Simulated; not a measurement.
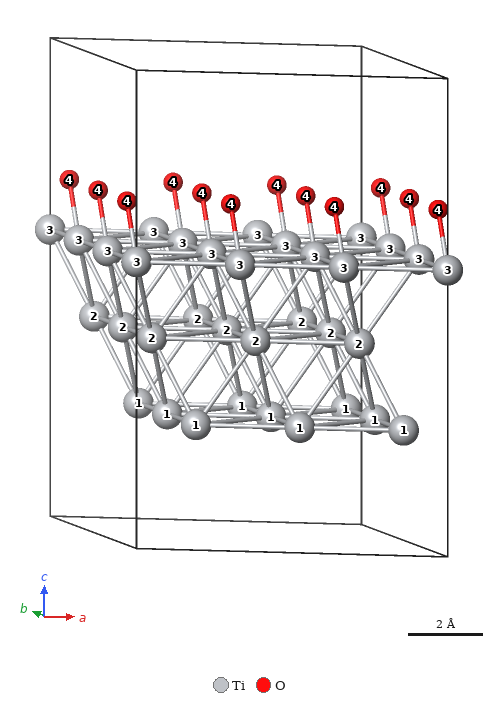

*The input geometry (ball-and-stick view of the 3 × 3 repeat of the cell, with the vacuum cut short, seen slightly off an axis; atoms are numbered from 1 in the order of the input). An atom can appear more than once, as a periodic image.*

# Ti₃O: geometry relaxation (part 1 of 2)

System: Ti₃O (slab, 4 atoms in the cell).
Method: DFT PBE, scalar-relativistic, plane waves, PAW, PAW set soft_1, no spin polarisation.

The structure derives from an entry of the Crystallography Open Database. The input holds or restrains some coordinates. Forces given for the steps count only the free coordinates. Figures and captions count atoms from 1; the log counts them from 0 in places.

**The input**
```yaml
crystal:
  lattice:
    - [2.9075446938, 0.0, 0.0]
    - [-1.4537723469, 2.5180075675, 0.0]
    - [0.0, 0.0, 19.9935259089]
  atoms:
    - { symbol: Ti, position: [0.6666666667, 0.3333333333, 0.2000647619] }
    - { symbol: Ti, position: [0.3333333333, 0.6666666667, 0.3124429307] }
    - { symbol: Ti, position: [0.0, 0.0, 0.4248138096] }
    - { symbol: O, position: [0.0, 0.3333333333, 0.5028390667] }
basis:
  ecutwfc: 420
kpoints:
  mp_grid: { grid: [9, 9, 1] }
hamiltonian:
  xc: pbe
  pseudopotentials: { kind: paw, paw: { folder: soft_1 } }
scf:
  occupations: { method: gaussian, width: 0.1 }
output:
  forces: true
  eigenvalues: true
relax:
  adjacent_minimum: "off"
  f_tol: 0.025
  max_steps: 16
  constraints: [{ sites: [0, 1, 2] }, { sites: [3], fix: xy }]
efield:
  axis: 3
  dipole_correction: true
  ramp_width: 0.04
```

Run on 1 thread of Arm Neoverse V2, 24 GiB of memory available, shared host.

Launched with:
```bash
dft run input.yaml --threads 1 --pin off --max-ram 3072MiB --backend cpu --events-out ev --progress --plain --runs-dir out
```

**Output**
```
Engine: dft, aarch64-unknown-linux-gnu
Pseudopotentials: kind: paw
Pseudopotential: Ti, paw, valence charge 12, recommended cutoff 420 eV (normal), [file]
Pseudopotential: O, paw, valence charge 6, recommended cutoff 420 eV (normal), [file]
Functional definition: PBE
  parameter kappa = 0.804
  parameter beta = 0.06672455060314922
  exchange = pbe_x(kappa = kappa, mu = beta*pi^2/3)
  correlation = pbe_c(beta = beta)
Crystal: 4 atoms, lattice volume = 146.377 Å³
Basis set: ecut = 420 eV, 2839 PW (Γ), exchange–correlation on 40×40×270 points (8 copies of the dense FFT grid, shifted against one another)
Bands: 26, of which v1, the nominal top of the filled ones, is band 21 counted from 1 (20 counted from 0)
Symmetry: 1 space group operations
Space group: P1 (ITA 1), of the structure as read, at distance tolerance 5.3e-5 Å
k-points: 41 of 81 (time reversal used)
Non-local potential: Ti, projectors of the file, l = 0: 3, l = 1: 2, l = 2: 3, l = 3: 1
Non-local potential: O, projectors of the file, l = 0: 2, l = 1: 2, l = 2: 1
PAW form: soft (Blöchl's): semilocal exchange-correlation on the pseudo side does not see the compensation charge
PAW one-centre angular grid: Ti, 590 points (default); XC on 64 Gauss nodes
PAW one-centre angular grid: O, 110 points (default); XC on 64 Gauss nodes
Initial density: superposition of atomic densities (neutral atoms: chi_scale 0, normalization atom)
Initial wavefunctions: pseudopotential atomic-orbital guess
Functional: x = pbe(κ = 0.804, μ = 0.2195149727645171), c = pbe(β = 0.06672455060314922)
SCF iter   1: F=—  HF=-8068.751626 eV  |F-HF|=—  |Δ(HF+E_count)|=         —  Δρ=8.52e-2  dr2=5.14e1  ethr=3.10e-3  p=-0.000 e·Å  D=-1.82e-7 V/Å  ΔV_dip=0.00 eV  dr2_dipole=2.08e1  V_vac-E_F(+/−)=8.49/8.49 eV  ⟨swp⟩=7.9  Hψ=5369  notcnv=0
efield: sawtooth ramp at fractional position 0.8315 (placed from the atoms, in the widest stretch of the axis that holds none; the zero of the levels goes with the place), width 0.0400; the density the first Hamiltonian is built on has a dipole p = -0.000 e·Å; the dipole correction subtracts the counter field D = -1.82e-7 V/Å, which shifts the + side's vacuum level by +0.00 eV against the − side's; the planar-averaged density in the ramp window peaks in size at 1.0e-6 e/Å³
preconditioner: auto → LDOS  [metal: Δε(μ)=0.058 eV  Ē_g=3.949 eV  σ=0.100 eV  W_gap=0.30  n_scr=14 (ndim 8)  ℏωp=12.3 eV  f_vac=0.522  D(μ)=1.82/eV (n_scr^D=8)  β→1.0]
SCF iter   2: F=—  HF=-8097.499867 eV  |F-HF|=—  |Δ(HF+E_count)|=    2.87e1  Δρ=3.16e-1  dr2=1.42e3  ethr=3.10e-3  p=-0.696 e·Å  D=-8.61e-1 V/Å  ΔV_dip=17.21 eV  dr2_dipole=1.01e3  V_vac-E_F(+/−)=13.84/-3.36 eV  ⟨swp⟩=14.5  Hψ=8065  notcnv=0  defer=38  recentre
SCF iter   3: F=—  HF=-8066.573760 eV  |F-HF|=—  |Δ(HF+E_count)|=    3.09e1  Δρ=5.82e-2  dr2=3.36e1  ethr=3.10e-3  p=-0.045 e·Å  D=-5.56e-2 V/Å  ΔV_dip=1.11 eV  dr2_dipole=1.52e1  V_vac-E_F(+/−)=8.45/7.38 eV  ⟨swp⟩=8.0  Hψ=5544  notcnv=0  defer=18
SCF iter   4: F=—  HF=-8065.394769 eV  |F-HF|=—  |Δ(HF+E_count)|=    1.18e0  Δρ=2.58e-2  dr2=4.54e0  ethr=3.10e-3  p=0.068 e·Å  D=8.45e-2 V/Å  ΔV_dip=-1.69 eV  dr2_dipole=2.53e-1  V_vac-E_F(+/−)=8.15/9.83 eV  ⟨swp⟩=7.2  Hψ=2803  notcnv=0  defer=25
SCF iter   5: F=—  HF=-8065.112607 eV  |F-HF|=—  |Δ(HF+E_count)|=   2.82e-1  Δρ=9.84e-3  dr2=5.91e-1  ethr=3.10e-3  p=-0.019 e·Å  D=-2.36e-2 V/Å  ΔV_dip=0.47 eV  dr2_dipole=2.17e-1  V_vac-E_F(+/−)=8.50/8.02 eV  ⟨swp⟩=2.7  Hψ=1569  notcnv=0  defer=15
SCF iter   6: F=—  HF=-8065.017829 eV  |F-HF|=—  |Δ(HF+E_count)|=   9.48e-2  Δρ=5.55e-3  dr2=1.87e-1  ethr=1.41e-3  p=-0.131 e·Å  D=-1.61e-1 V/Å  ΔV_dip=3.23 eV  dr2_dipole=4.65e-2  V_vac-E_F(+/−)=8.68/5.45 eV  ⟨swp⟩=5.2  Hψ=1953  notcnv=0  defer=15
SCF iter   7: F=—  HF=-8065.016640 eV  |F-HF|=—  |Δ(HF+E_count)|=   1.19e-3  Δρ=3.76e-3  dr2=2.04e-1  ethr=4.44e-4  p=-0.158 e·Å  D=-1.95e-1 V/Å  ΔV_dip=3.90 eV  dr2_dipole=1.04e-1  V_vac-E_F(+/−)=8.65/4.76 eV  ⟨swp⟩=2.4  Hψ=1653  notcnv=0  defer=7
SCF iter   8: F=—  HF=-8065.014777 eV  |F-HF|=—  |Δ(HF+E_count)|=   1.86e-3  Δρ=2.05e-3  dr2=5.89e-2  ethr=4.44e-4  p=-0.165 e·Å  D=-2.04e-1 V/Å  ΔV_dip=4.09 eV  dr2_dipole=3.09e-2  V_vac-E_F(+/−)=8.63/4.54 eV  ⟨swp⟩=2.0  Hψ=1263  notcnv=0  defer=4
SCF iter   9: F=—  HF=-8065.013952 eV  |F-HF|=—  |Δ(HF+E_count)|=   8.26e-4  Δρ=6.10e-4  dr2=5.44e-3  ethr=1.40e-4  p=-0.170 e·Å  D=-2.10e-1 V/Å  ΔV_dip=4.20 eV  dr2_dipole=3.66e-3  V_vac-E_F(+/−)=8.59/4.40 eV  ⟨swp⟩=1.7  Hψ=1238  notcnv=0  defer=4
SCF iter  10: F=—  HF=-8065.014165 eV  |F-HF|=—  |Δ(HF+E_count)|=   2.13e-4  Δρ=2.30e-4  dr2=4.07e-4  ethr=1.30e-5  p=-0.164 e·Å  D=-2.03e-1 V/Å  ΔV_dip=4.05 eV  dr2_dipole=1.27e-4  V_vac-E_F(+/−)=8.60/4.55 eV  ⟨swp⟩=1.9  Hψ=1279  notcnv=0  defer=4
SCF iter  11: F=—  HF=-8065.014210 eV  |F-HF|=—  |Δ(HF+E_count)|=   4.47e-5  Δρ=7.63e-5  dr2=3.62e-5  ethr=9.68e-7  p=-0.163 e·Å  D=-2.01e-1 V/Å  ΔV_dip=4.02 eV  dr2_dipole=4.52e-6  V_vac-E_F(+/−)=8.58/4.56 eV  ⟨swp⟩=2.2  Hψ=1426  notcnv=0  defer=4
SCF iter  12: F=-8065.014213 eV  HF=-8065.014213 eV  |F-HF|=1.27e-7  |Δ(HF+E_count)|=   3.22e-6  Δρ=3.01e-5  dr2=1.76e-6  ethr=3.72e-8  p=-0.162 e·Å  D=-2.01e-1 V/Å  ΔV_dip=4.01 eV  dr2_dipole=2.63e-9  V_vac-E_F(+/−)=8.58/4.57 eV  ⟨swp⟩=14.7  Hψ=7139  notcnv=0
SCF 1 converged in 12 iterations: F = -8065.014213 eV  dr2 = 1.76e-6
  greatest PAW one-centre occupation: 0.999 electrons in one spin orbital (limit 2), on the Ti atom at site 0 (counted from 0), in its partial waves of l = 0
relax step   1: F+E_penalty+E_count = -8065.01421297 eV  Δ(F+E_penalty+E_count) = +0.000e0 eV  max|allowed force component| = 4.555e0 eV/Å  Δτ_max = 0.0000 Å  (12 SCF iters, dr2 threshold 1.56e-5 eV, accepted)
Initial density: handed on by an earlier stage of this run
Initial wavefunctions: those handed on with the density
iter 1 solved again at ethr=2.75e-4 eV; its pass at ethr=3.10e-3 eV (dr2=1.16e-1 eV) is discarded
SCF iter   1: F=—  HF=-8065.584887 eV  |F-HF|=—  |Δ(HF+E_count)|=         —  Δρ=1.04e-2  dr2=1.21e-1  ethr=2.75e-4  p=-0.162 e·Å  D=-2.01e-1 V/Å  ΔV_dip=4.01 eV  dr2_dipole=2.72e-3  V_vac-E_F(+/−)=8.58/4.57 eV  ⟨swp⟩=2.0  Hψ=4237  notcnv=0  defer=4
efield: sawtooth ramp at fractional position 0.8315 (handed on by an earlier solve), width 0.0400; the density the first Hamiltonian is built on has a dipole p = -0.162 e·Å; the dipole correction subtracts the counter field D = -2.01e-1 V/Å, which shifts the + side's vacuum level by +4.01 eV against the − side's; the planar-averaged density in the ramp window peaks in size at 6.3e-6 e/Å³
preconditioner: auto → LDOS  [metal: Δε(μ)=0.003 eV  Ē_g=4.820 eV  σ=0.100 eV  W_gap=0.01  n_scr=14 (ndim 8)  ℏωp=13.0 eV  f_vac=0.539  D(μ)=6.77/eV (n_scr^D=72)  β→1.0]
SCF iter   2: F=—  HF=-8065.557701 eV  |F-HF|=—  |Δ(HF+E_count)|=   2.72e-2  Δρ=4.30e-3  dr2=3.35e-2  ethr=2.75e-4  p=-0.122 e·Å  D=-1.51e-1 V/Å  ΔV_dip=3.01 eV  dr2_dipole=4.72e-4  V_vac-E_F(+/−)=7.58/4.57 eV  ⟨swp⟩=3.2  Hψ=2015  notcnv=0  defer=4
SCF iter   3: F=—  HF=-8065.552066 eV  |F-HF|=—  |Δ(HF+E_count)|=   5.63e-3  Δρ=1.29e-3  dr2=5.25e-3  ethr=7.98e-5  p=-0.134 e·Å  D=-1.65e-1 V/Å  ΔV_dip=3.31 eV  dr2_dipole=5.62e-4  V_vac-E_F(+/−)=7.88/4.58 eV  ⟨swp⟩=2.9  Hψ=1953  notcnv=0  defer=4
SCF iter   4: F=—  HF=-8065.551735 eV  |F-HF|=—  |Δ(HF+E_count)|=   3.32e-4  Δρ=3.58e-4  dr2=6.92e-4  ethr=1.25e-5  p=-0.134 e·Å  D=-1.65e-1 V/Å  ΔV_dip=3.30 eV  dr2_dipole=1.63e-4  V_vac-E_F(+/−)=7.88/4.57 eV  ⟨swp⟩=2.1  Hψ=1362  notcnv=0  defer=4
SCF iter   5: F=—  HF=-8065.551738 eV  |F-HF|=—  |Δ(HF+E_count)|=   3.39e-6  Δρ=2.91e-4  dr2=3.03e-4  ethr=1.65e-6  p=-0.133 e·Å  D=-1.65e-1 V/Å  ΔV_dip=3.29 eV  dr2_dipole=5.28e-5  V_vac-E_F(+/−)=7.86/4.57 eV  ⟨swp⟩=2.0  Hψ=1444  notcnv=0  defer=4
SCF iter   6: F=-8065.551716 eV  HF=-8065.551724 eV  |F-HF|=8.02e-6  |Δ(HF+E_count)|=   1.43e-5  Δρ=5.07e-5  dr2=9.98e-6  ethr=2.38e-7  p=-0.133 e·Å  D=-1.65e-1 V/Å  ΔV_dip=3.29 eV  dr2_dipole=6.19e-7  V_vac-E_F(+/−)=7.87/4.57 eV  ⟨swp⟩=8.0  Hψ=5399  notcnv=0
SCF 2 converged in 6 iterations: F = -8065.551716 eV  dr2 = 9.98e-6
relax step   2: F+E_penalty+E_count = -8065.55171571 eV  Δ(F+E_penalty+E_count) = -5.375e-1 eV  max|allowed force component| = 1.968e0 eV/Å  Δτ_max = 0.1569 Å  (6 SCF iters, dr2 threshold 1.00e-4 eV, accepted)
SCF iter   1: F=—  HF=-8065.643140 eV  |F-HF|=—  |Δ(HF+E_count)|=         —  Δρ=7.11e-3  dr2=1.23e-1  ethr=1.14e-3  p=-0.133 e·Å  D=-1.65e-1 V/Å  ΔV_dip=3.29 eV  dr2_dipole=2.94e-2  V_vac-E_F(+/−)=7.86/4.57 eV  ⟨swp⟩=3.4  Hψ=2933  notcnv=0  defer=4
efield: sawtooth ramp at fractional position 0.8315 (handed on by an earlier solve), width 0.0400; the density the first Hamiltonian is built on has a dipole p = -0.133 e·Å; the dipole correction subtracts the counter field D = -1.65e-1 V/Å, which shifts the + side's vacuum level by +3.29 eV against the − side's; the planar-averaged density in the ramp window peaks in size at 5.3e-6 e/Å³
preconditioner: auto → LDOS  [metal: Δε(μ)=0.018 eV  Ē_g=5.059 eV  σ=0.100 eV  W_gap=0.10  n_scr=14 (ndim 8)  ℏωp=13.0 eV  f_vac=0.544  D(μ)=6.58/eV (n_scr^D=72)  β→1.0]
SCF iter   2: F=—  HF=-8065.623927 eV  |F-HF|=—  |Δ(HF+E_count)|=   1.92e-2  Δρ=4.43e-3  dr2=3.32e-2  ethr=2.92e-4  p=-0.098 e·Å  D=-1.21e-1 V/Å  ΔV_dip=2.43 eV  dr2_dipole=1.05e-4  V_vac-E_F(+/−)=7.00/4.58 eV  ⟨swp⟩=2.1  Hψ=1990  notcnv=0  defer=4
SCF iter   3: F=—  HF=-8065.617781 eV  |F-HF|=—  |Δ(HF+E_count)|=   6.15e-3  Δρ=1.32e-3  dr2=5.48e-3  ethr=7.91e-5  p=-0.109 e·Å  D=-1.34e-1 V/Å  ΔV_dip=2.69 eV  dr2_dipole=2.55e-4  V_vac-E_F(+/−)=7.27/4.58 eV  ⟨swp⟩=2.8  Hψ=2102  notcnv=0  defer=4
SCF iter   4: F=—  HF=-8065.617313 eV  |F-HF|=—  |Δ(HF+E_count)|=   4.69e-4  Δρ=3.15e-4  dr2=6.44e-4  ethr=1.31e-5  p=-0.108 e·Å  D=-1.33e-1 V/Å  ΔV_dip=2.67 eV  dr2_dipole=1.02e-4  V_vac-E_F(+/−)=7.24/4.58 eV  ⟨swp⟩=2.1  Hψ=1409  notcnv=0  defer=4
SCF iter   5: F=—  HF=-8065.617333 eV  |F-HF|=—  |Δ(HF+E_count)|=   2.00e-5  Δρ=3.35e-4  dr2=4.14e-4  ethr=1.53e-6  p=-0.107 e·Å  D=-1.33e-1 V/Å  ΔV_dip=2.65 eV  dr2_dipole=4.92e-5  V_vac-E_F(+/−)=7.23/4.58 eV  ⟨swp⟩=2.0  Hψ=1358  notcnv=0  defer=4
SCF iter   6: F=-8065.617301 eV  HF=-8065.617316 eV  |F-HF|=1.47e-5  |Δ(HF+E_count)|=   1.68e-5  Δρ=6.49e-5  dr2=1.64e-5  ethr=2.38e-7  p=-0.107 e·Å  D=-1.33e-1 V/Å  ΔV_dip=2.65 eV  dr2_dipole=5.97e-7  V_vac-E_F(+/−)=7.23/4.58 eV  ⟨swp⟩=8.0  Hψ=5056  notcnv=0
SCF 3 converged in 6 iterations: F = -8065.617301 eV  dr2 = 1.64e-5
relax step   3: F+E_penalty+E_count = -8065.61730116 eV  Δ(F+E_penalty+E_count) = -6.559e-2 eV  max|allowed force component| = 7.984e-1 eV/Å  Δτ_max = 0.0986 Å  (6 SCF iters, dr2 threshold 1.00e-4 eV, accepted)
SCF iter   1: F=—  HF=-8065.629373 eV  |F-HF|=—  |Δ(HF+E_count)|=         —  Δρ=2.04e-3  dr2=1.35e-2  ethr=1.99e-4  p=-0.107 e·Å  D=-1.33e-1 V/Å  ΔV_dip=2.65 eV  dr2_dipole=3.66e-3  V_vac-E_F(+/−)=7.23/4.58 eV  ⟨swp⟩=2.0  Hψ=2185  notcnv=0  defer=2
efield: sawtooth ramp at fractional position 0.8315 (handed on by an earlier solve), width 0.0400; the density the first Hamiltonian is built on has a dipole p = -0.107 e·Å; the dipole correction subtracts the counter field D = -1.33e-1 V/Å, which shifts the + side's vacuum level by +2.65 eV against the − side's; the planar-averaged density in the ramp window peaks in size at 5.4e-6 e/Å³
preconditioner: auto → LDOS  [metal: Δε(μ)=0.034 eV  Ē_g=5.048 eV  σ=0.100 eV  W_gap=0.19  n_scr=14 (ndim 8)  ℏωp=13.0 eV  f_vac=0.543  D(μ)=6.66/eV (n_scr^D=72)  β→1.0]
SCF iter   2: F=—  HF=-8065.627755 eV  |F-HF|=—  |Δ(HF+E_count)|=   1.62e-3  Δρ=1.35e-3  dr2=3.55e-3  ethr=3.20e-5  p=-0.117 e·Å  D=-1.45e-1 V/Å  ΔV_dip=2.89 eV  dr2_dipole=1.28e-5  V_vac-E_F(+/−)=7.47/4.58 eV  ⟨swp⟩=2.0  Hψ=1761  notcnv=0  defer=4
SCF iter   3: F=—  HF=-8065.627289 eV  |F-HF|=—  |Δ(HF+E_count)|=   4.66e-4  Δρ=4.42e-4  dr2=4.87e-4  ethr=8.45e-6  p=-0.114 e·Å  D=-1.41e-1 V/Å  ΔV_dip=2.82 eV  dr2_dipole=2.04e-8  V_vac-E_F(+/−)=7.40/4.58 eV  ⟨swp⟩=3.1  Hψ=1774  notcnv=0  defer=4
SCF iter   4: F=-8065.627224 eV  HF=-8065.627244 eV  |F-HF|=1.96e-5  |Δ(HF+E_count)|=   4.46e-5  Δρ=8.66e-5  dr2=3.03e-5  ethr=2.38e-7  p=-0.114 e·Å  D=-1.41e-1 V/Å  ΔV_dip=2.82 eV  dr2_dipole=1.67e-8  V_vac-E_F(+/−)=7.40/4.58 eV  ⟨swp⟩=7.4  Hψ=5656  notcnv=0
SCF 4 converged in 4 iterations: F = -8065.627224 eV  dr2 = 3.03e-5
```
